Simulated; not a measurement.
**Single-point calculation, with input and output: CH2AlOSi (charge −1)**

CH2AlOSi, charge −1, computed with RKS B3LYP-D4/def2-TZVPPD.

The geometry is a minimum found at another level. The geometry comes from this level: PBE0-D4/def2-TZVPD.

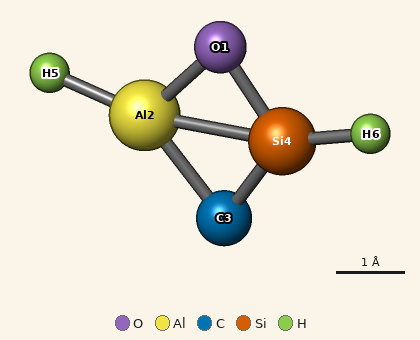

The structure (ball-and-stick view, seen at a tilt; atoms are numbered from 1 in the order of the input). Sticks mark near contacts.

Input file
```yaml
crystal:
  periodic: [false, false, false]
  atoms:
    - {symbol: O, position_ang: [-0.538348, -1.092896, 0.219456]}
    - {symbol: Al, position_ang: [0.812878, -0.318650, -0.776633]}
    - {symbol: C, position_ang: [0.514651, 1.473639, -0.109898]}
    - {symbol: Si, position_ang: [-0.682607, 0.511025, 0.708660]}
    - {symbol: H, position_ang: [1.687750, -1.258104, -1.751244]}
    - {symbol: H, position_ang: [-1.794325, 0.684986, 1.709660]}
basis:
  gaussian: {orbitals: "def2-TZVPPD.json"}
total_charge: -1
hamiltonian: {xc: {name: B3LYP}, dispersion: d4}
```

Run on 2 threads of Arm Neoverse V2, 95 GiB of memory available, shared host.

Run as:
```bash
dft run in.yaml --threads 2 --pin off --events-out ev --progress --plain --max-ram 4352MiB
```

What the program printed
```
Functional definition: B3LYP
  name "B3LYP"
  cite "Stephens, Devlin, Chabalowski & Frisch, J. Phys. Chem. 98, 11623 (1994) doi:10.1021/j100096a001"
  cite "Becke, Phys. Rev. A 38, 3098 (1988) doi:10.1103/PhysRevA.38.3098"
  cite "Lee, Yang & Parr, Phys. Rev. B 37, 785 (1988) doi:10.1103/PhysRevB.37.785"
  cite "Vosko, Wilk & Nusair, Can. J. Phys. 58, 1200 (1980) doi:10.1139/p80-159"
  parameter a0 = 0.2
  parameter ax = 0.72
  parameter ac = 0.81
  exchange = (1 - a0 - ax)*slater_x + ax*b88_x + a0*exact_x
  correlation = (1 - ac)*vwn_rpa_c + ac*lyp_c
1099 factors; their error is unknown
mean field evaluation 1: about -17583.0315 eV, gradient 6.4e1 eV
mean field evaluation 2: about -17512.4334 eV, gradient 1.2e2 eV
mean field evaluation 4: about -17592.1373 eV, gradient 2.7e1 eV
mean field evaluation 8: about -17593.6028 eV, gradient 2.8e-1 eV
mean field evaluation 16: about -17593.6390 eV, gradient 1.3e-4 eV
mean field -17593.63902166 eV, -646.5543086493 hartree, gradient 3.0e-5 eV, S^2 0.000000; 0 other end points of the search recorded, 0 dependent functions left out
reference -17593.63927473 eV, -646.5543179492 hartree; 22, 22 occupied and 185, 185 virtual orbitals, 1099 factors
Total energy: -17593.92160067 eV, -646.5646932362 hartree
```

Key numbers

| quantity | value |
| --- | --- |
| outcome | converged |
| total energy | −17593.9216 eV |
| mean-field energy | −17593.6393 eV |
| dispersion energy | −0.2823 eV |
| SCF solution under orbital rotations | stable |
| wall time | 4.1 s (CPU time 7.9 s) |
| peak memory | 0.36 GiB |
